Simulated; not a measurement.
# B₂H₂ (triplet): from Hartree-Fock to the top rungs at scale of all distances = 1.000, cc-pVDZ, part 2 of 2

Gaussian basis; cc-pVDZ, core rule «outside noble gas», up to 2 orbitals frozen. The steps go on from the part before.

### Step 8. CCSDT(Q) on UHF

Input file in.yaml:

```yaml
crystal:
  periodic: [false, false, false]
  atoms:
    - {symbol: B, position_ang: [0.000000, 0.000000, 0.675628]}
    - {symbol: B, position_ang: [0.000000, 0.000000, -0.909454]}
    - {symbol: H, position_ang: [0.000000, 1.047868, 1.253990]}
    - {symbol: H, position_ang: [0.000000, -1.047868, 1.253990]}
basis:
  gaussian: {orbitals: cc-pVDZ}
magnetization: {spin_polarized: true, initial_magnetization: 2}
correlation: {method: ccsdt_q, electrons: outside_noble_gas}
```

Launch:

```
$ dft run in.yaml --threads 1 --pin off --events-out ev --progress --plain --max-ram 2393MiB
```

Log, cut to the lines that bear on the results:

```text
Functional definition: HF
  name "HF"
  cite "Fock, Z. Phys. 61, 126 (1930) doi:10.1007/BF01340294"
  parent pbe
[...]
693 factors; integrals over basis functions are off by at most 1.8e-7 eV
[...]
mean field -1371.20512771 eV, -50.3908590071 hartree, gradient 4.7e-6 eV, S^2 2.004630; 4 other end points of the search recorded, 0 dependent functions left out
determinant -1371.20512771 eV, -50.3908590071 hartree, with singles and doubles -1375.35442682 eV, -50.5433429369 hartree
determinant -1369.74736854 eV, -50.3372873459 hartree, with singles and doubles -1373.59761383 eV, -50.4787812504 hartree
determinant -1368.24893205 eV, -50.2822208204 hartree, with singles and doubles -1372.40129702 eV, -50.4348174186 hartree
2 core orbitals not correlated: weight in the atoms' cores, before any rotation towards them, 1.000 or more for the frozen orbitals, at most 0.000 for the correlated occupied ones
reference -1371.20512771 eV, -50.3908590071 hartree; 5, 3 occupied and 31, 33 virtual orbitals, 693 factors
second order -3.27024308 eV of doubles, -0.00000000 eV of singles
cycle   1  -3.85867210 eV  change   -5.9e-1 eV  update   7.0e-2
[...]
cycle  17  -4.30692466 eV  change    8.8e-7 eV  update   6.1e-7
perturbative correction -0.00596560 eV, -0.0002192317 hartree
Total energy: -1375.51801797 eV, -50.5493548008 hartree
```

Run time: 11 s. Hardware: 1 thread of Arm Neoverse V1, shared host.

From the report: ⟨S²⟩ of the determinant 2.005 (pure triplet: 2.00); correlation -4.3129 eV; T1 0.035; largest double amplitude 0.07.

### Step 9. CASSCF and MRCISD+Q, 4 electrons in 4 orbitals

Changes to in.yaml since step 8:

```diff
@@ -9,3 +9,3 @@
   gaussian: {orbitals: cc-pVDZ}
-magnetization: {spin_polarized: true, initial_magnetization: 2}
-correlation: {method: ccsdt_q, electrons: outside_noble_gas}
+magnetization: {spin_polarized: false, initial_magnetization: 2}
+correlation: {method: fic_mrcisd_q, electrons: outside_noble_gas, active_space: {window: {electrons: 4, orbitals: 4}}}
```

Same command.

Log, cut to the lines that bear on the results:

```text
Functional definition: HF
  name "HF"
  cite "Fock, Z. Phys. 61, 126 (1930) doi:10.1007/BF01340294"
  parent pbe
[...]
350 factors; integrals over basis functions are off by at most 7.4e-4 eV
[...]
mean field -1371.15661534 eV, -50.3890762104 hartree, gradient 2.2e-6 eV, S^2 2.000000; 2 other end points of the search recorded, 0 dependent functions left out
reference -1371.15661534 eV, -50.3890762104 hartree; 7, 5 occupied and 31, 33 virtual orbitals, 350 factors
state -1371.51628837 eV, -50.4022939506 hartree
contracted CI cycle   1: correlation 0.00000000 eV, 0.0000000000 hartree, residual 1.43e1 eV
contracted CI cycle   2: correlation -3.46905893 eV, -0.1274855644 hartree, residual 2.53e0 eV
contracted CI cycle   3: correlation -3.61410820 eV, -0.1328160265 hartree, residual 9.12e-1 eV
contracted CI cycle   4: correlation -3.63626383 eV, -0.1336302311 hartree, residual 3.99e-1 eV
contracted CI cycle   5: correlation -3.64060312 eV, -0.1337896968 hartree, residual 1.77e-1 eV
contracted CI cycle   6: correlation -3.64135081 eV, -0.1338171739 hartree, residual 6.69e-2 eV
contracted CI cycle   7: correlation -3.64144494 eV, -0.1338206331 hartree, residual 2.12e-2 eV
contracted CI cycle   8: correlation -3.64145420 eV, -0.1338209735 hartree, residual 6.86e-3 eV
contracted CI cycle   9: correlation -3.64145511 eV, -0.1338210071 hartree, residual 2.23e-3 eV
contracted CI cycle  10: correlation -3.64145521 eV, -0.1338210107 hartree, residual 7.95e-4 eV
state -1371.51628837 eV, -50.4022939506 hartree; corrected -1375.47780301 eV, -50.5478769284 hartree
Total energy: -1375.47780301 eV, -50.5478769284 hartree
```

Run time: 0.94 s. Hardware: 1 thread of Arm Neoverse V1, shared host.

From the report: 18 determinants; active occupations 1.98, 1.00, 1.00, 0.02.

### Step 10. CASSCF and NEVPT2, 4 electrons in 4 orbitals

Changes to in.yaml since step 9:

```diff
@@ -10,2 +10,2 @@
 magnetization: {spin_polarized: false, initial_magnetization: 2}
-correlation: {method: fic_mrcisd_q, electrons: outside_noble_gas, active_space: {window: {electrons: 4, orbitals: 4}}}
+correlation: {method: sc_nevpt2, electrons: outside_noble_gas, active_space: {window: {electrons: 4, orbitals: 4}}}
```

Launched as before.

Log:

```text
Functional definition: HF
  name "HF"
  cite "Fock, Z. Phys. 61, 126 (1930) doi:10.1007/BF01340294"
  parent pbe
  exchange = exact_x
  correlation = 0
350 factors; integrals over basis functions are off by at most 7.4e-4 eV
mean field evaluation 1: about -1369.4919 eV, gradient 1.2e1 eV
mean field evaluation 2: about -1369.4932 eV, gradient 1.2e1 eV
mean field evaluation 4: about -1370.9502 eV, gradient 2.3e0 eV
mean field evaluation 8: about -1371.1560 eV, gradient 2.1e-1 eV
mean field evaluation 16: about -1370.3678 eV, gradient 3.2e0 eV
mean field -1371.15661534 eV, -50.3890762104 hartree, gradient 2.2e-6 eV, S^2 2.000000; 2 other end points of the search recorded, 0 dependent functions left out
reference -1371.15661534 eV, -50.3890762104 hartree; 7, 5 occupied and 31, 33 virtual orbitals, 350 factors
state -1371.51628837 eV, -50.4022939506 hartree
state -1371.51628837 eV, -50.4022939506 hartree; corrected -1374.39906963 eV, -50.5082342076 hartree
Total energy: -1374.39906963 eV, -50.5082342076 hartree
```

Wall time 1.2 s (1 thread of Arm Neoverse V1, shared host).

From the report: 18 determinants; active occupations 1.98, 1.00, 1.00, 0.02.

### Step 11. CASSCF and MRCISD+Q, 8 electrons in 10 orbitals

Changes to in.yaml since step 10:

```diff
@@ -10,2 +10,2 @@
 magnetization: {spin_polarized: false, initial_magnetization: 2}
-correlation: {method: sc_nevpt2, electrons: outside_noble_gas, active_space: {window: {electrons: 4, orbitals: 4}}}
+correlation: {method: fic_mrcisd_q, electrons: outside_noble_gas, active_space: {window: {electrons: 8, orbitals: 10}, shells: [{species: B, l: s, shell: 2}, {species: B, l: p, shell: 2}, {species: H, l: s, shell: 1}]}}
```

The command is unchanged.

Log, cut to the lines that bear on the results:

```text
Functional definition: HF
  name "HF"
  cite "Fock, Z. Phys. 61, 126 (1930) doi:10.1007/BF01340294"
  parent pbe
[...]
693 factors; integrals over basis functions are off by at most 1.8e-7 eV
[...]
mean field -1371.15662344 eV, -50.3890765082 hartree, gradient 2.2e-6 eV, S^2 2.000000; 2 other end points of the search recorded, 0 dependent functions left out
reference -1371.15662344 eV, -50.3890765082 hartree; 7, 5 occupied and 31, 33 virtual orbitals, 693 factors
state -1373.05676034 eV, -50.4589052510 hartree
contracted CI cycle   1: correlation 0.00000000 eV, 0.0000000000 hartree, residual 1.17e1 eV
contracted CI cycle   2: correlation -2.23652043 eV, -0.0821906098 hartree, residual 2.41e0 eV
contracted CI cycle   3: correlation -2.32499068 eV, -0.0854418317 hartree, residual 4.74e-1 eV
contracted CI cycle   4: correlation -2.32854954 eV, -0.0855726173 hartree, residual 1.09e-1 eV
contracted CI cycle   5: correlation -2.32872800 eV, -0.0855791754 hartree, residual 2.51e-2 eV
contracted CI cycle   6: correlation -2.32873700 eV, -0.0855795063 hartree, residual 5.74e-3 eV
contracted CI cycle   7: correlation -2.32873745 eV, -0.0855795229 hartree, residual 1.25e-3 eV
state -1373.05676034 eV, -50.4589052510 hartree; corrected -1375.49378426 eV, -50.5484642283 hartree
Total energy: -1375.49378426 eV, -50.5484642283 hartree
Checks for a lower state left out: starts, orbital_swaps
```

Run time: 7.5 s. Hardware: 1 thread of Arm Neoverse V1, shared host; peak memory 0.54 GiB.

From the report: 11,000 determinants; active occupations 1.98, 1.97, 1.96, 1.00, 0.99, 0.03, 0.03, 0.02, 0.02, 0.01.

### Step 12. CASSCF and NEVPT2, 8 electrons in 10 orbitals

Input file in.yaml:

```yaml
crystal:
  periodic: [false, false, false]
  atoms:
    - {symbol: B, position_ang: [0.000000, 0.000000, 0.675628]}
    - {symbol: B, position_ang: [0.000000, 0.000000, -0.909454]}
    - {symbol: H, position_ang: [0.000000, 1.047868, 1.253990]}
    - {symbol: H, position_ang: [0.000000, -1.047868, 1.253990]}
basis:
  gaussian: {orbitals: cc-pVDZ}
magnetization: {spin_polarized: false, initial_magnetization: 2}
correlation: {method: sc_nevpt2, electrons: outside_noble_gas, active_space: {window: {electrons: 8, orbitals: 10}, shells: [{species: B, l: s, shell: 2}, {species: B, l: p, shell: 2}, {species: H, l: s, shell: 1}]}}
```

Same command.

Log:

```text
Functional definition: HF
  name "HF"
  cite "Fock, Z. Phys. 61, 126 (1930) doi:10.1007/BF01340294"
  parent pbe
  exchange = exact_x
  correlation = 0
693 factors; integrals over basis functions are off by at most 1.8e-7 eV
mean field evaluation 1: about -1369.4919 eV, gradient 1.2e1 eV
mean field evaluation 2: about -1369.4932 eV, gradient 1.2e1 eV
mean field evaluation 4: about -1370.9502 eV, gradient 2.3e0 eV
mean field evaluation 8: about -1371.1561 eV, gradient 2.1e-1 eV
mean field evaluation 16: about -1370.3611 eV, gradient 3.1e0 eV
mean field -1371.15662344 eV, -50.3890765082 hartree, gradient 2.2e-6 eV, S^2 2.000000; 2 other end points of the search recorded, 0 dependent functions left out
reference -1371.15662344 eV, -50.3890765082 hartree; 7, 5 occupied and 31, 33 virtual orbitals, 693 factors
state -1373.05676034 eV, -50.4589052510 hartree
state -1373.05676034 eV, -50.4589052510 hartree; corrected -1374.85770606 eV, -50.5250887857 hartree
Total energy: -1374.85770606 eV, -50.5250887857 hartree
Checks for a lower state left out: starts, orbital_swaps
```

It took 4.4 s on 1 thread of Arm Neoverse V1, shared host.

From the report: 11,000 determinants; active occupations 1.98, 1.97, 1.96, 1.00, 0.99, 0.03, 0.03, 0.02, 0.02, 0.01.

### Step 13. How many determinants matter

Natural occupations of the CASSCF valence state about the gap (report; correlated orbitals 1 to 10): 1.980, 1.970, 1.956, 1.002, 0.988, 0.029, 0.025, 0.021, 0.016, 0.013. The count of effectively unpaired electrons, Σ n²(2 − n)², is 2.02; a single determinant of this spin has 2.

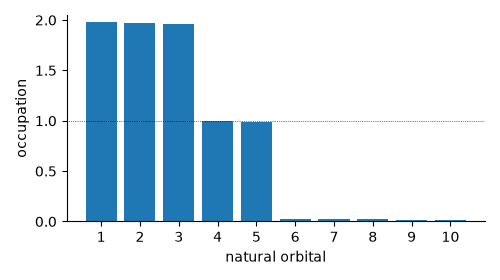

Natural occupations of the CASSCF valence state.

### Step 14. The ladder

The yardstick is UCCSDT(Q), where the cluster series has nearly closed. Rows without a time come out of other runs: HF, MP2 and CCSD of CCSD(T), CCSDT of CCSDT(Q), CASSCF and MRCISD of the multireference runs.

Differences are taken before rounding.

```csv
method,energy from the lowest RHF (kcal/mol),from UCCSDT(Q) (kcal/mol),time
RHF,0.00,+100.58,
UHF,-1.12,+99.46,
RMP2,-76.27,+24.31,
UMP2,-76.53,+24.04,
CISD,-91.93,+8.65,1.1 s
RCCSD,-96.77,+3.81,
UCCSD,-96.81,+3.76,
RCCSD(T),-99.63,+0.95,1.2 s
UCCSD(T),-99.64,+0.93,1.5 s
BCCD(T),-99.69,+0.88,1.4 s
RCCSDT,-100.43,+0.15,
UCCSDT,-100.44,+0.14,
RCCSDT(Q),-100.56,+0.01,11 s
UCCSDT(Q),-100.58,0,11 s
CASSCF pair,-8.29,+92.28,
NEVPT2 pair,-74.77,+25.80,1.2 s
MRCISD pair,-92.27,+8.31,
MRCISD+Q pair,-99.65,+0.93,0.94 s
CASSCF valence,-43.82,+56.76,
NEVPT2 valence,-85.35,+15.23,4.4 s
MRCISD valence,-97.52,+3.06,
MRCISD+Q valence,-100.02,+0.56,7.5 s
```

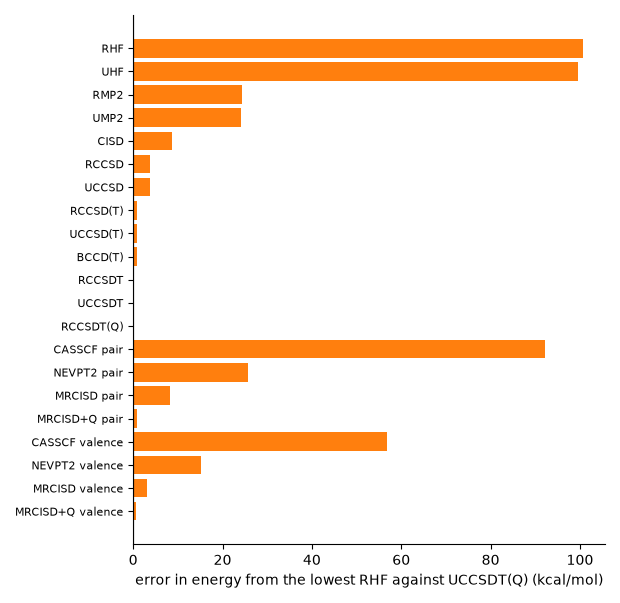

Deviations from UCCSDT(Q), method by method.

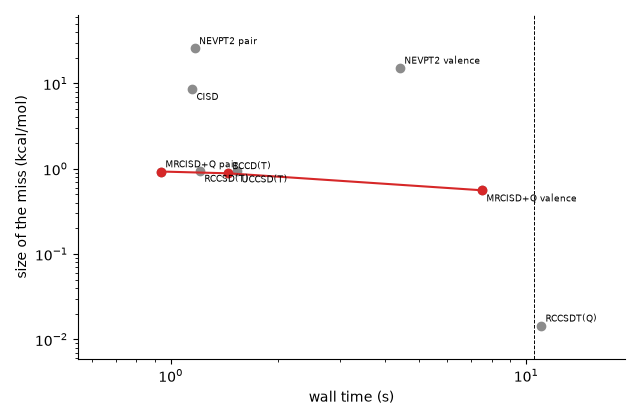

Miss against cost. Red marks the levels that no quicker level drawn beats (of those quicker than the yardstick), and the dashed line is the time of UCCSDT(Q). Times are from a shared host.

### Step 15. Summary of results

What follows sums up all 2 parts.

| quantity | value |
| --- | --- |
| UCCSDT(Q) below the RHF energy | -4.3614 eV |
| RMP2 from UCCSDT(Q) | +24.31 kcal/mol |
| UMP2 from UCCSDT(Q) | +24.04 kcal/mol |
| RCCSD from UCCSDT(Q) | +3.81 kcal/mol |
| RCCSD(T) from UCCSDT(Q) | +0.95 kcal/mol |
| UCCSD(T) from UCCSDT(Q) | +0.93 kcal/mol |
| RCCSDT(Q) from UCCSDT(Q) | +0.01 kcal/mol |
| NEVPT2 pair from UCCSDT(Q) | +25.80 kcal/mol |
| MRCISD+Q pair from UCCSDT(Q) | +0.93 kcal/mol |
| NEVPT2 valence from UCCSDT(Q) | +15.23 kcal/mol |
| levels within 1 kcal/mol (43 meV) | RCCSD(T), UCCSD(T), BCCD(T), RCCSDT, UCCSDT, RCCSDT(Q), MRCISD+Q pair, MRCISD+Q valence |
| T1 diagnostic | 0.035 |
| effectively unpaired electrons | 2.02 |

What this shows: RCCSD(T) misses by +0.95 kcal/mol, 0.9 % of the correlation energy. One determinant dominates. Of the multireference levels listed MRCISD+Q valence comes nearest in total energy (+0.56 kcal/mol), which doesn't show that its space is the better one. These misses are within one basis, not against nature; the frozen cores of restricted and unrestricted runs differ, which can shift their rows.

MRCISD+Q valence reaches 0.56 kcal/mol from the reference in 7.5 s, where UCCSDT(Q) took 11 s; the quickest level in the cost chart, MRCISD+Q pair, takes 0.94 s and misses by 0.93 kcal/mol.
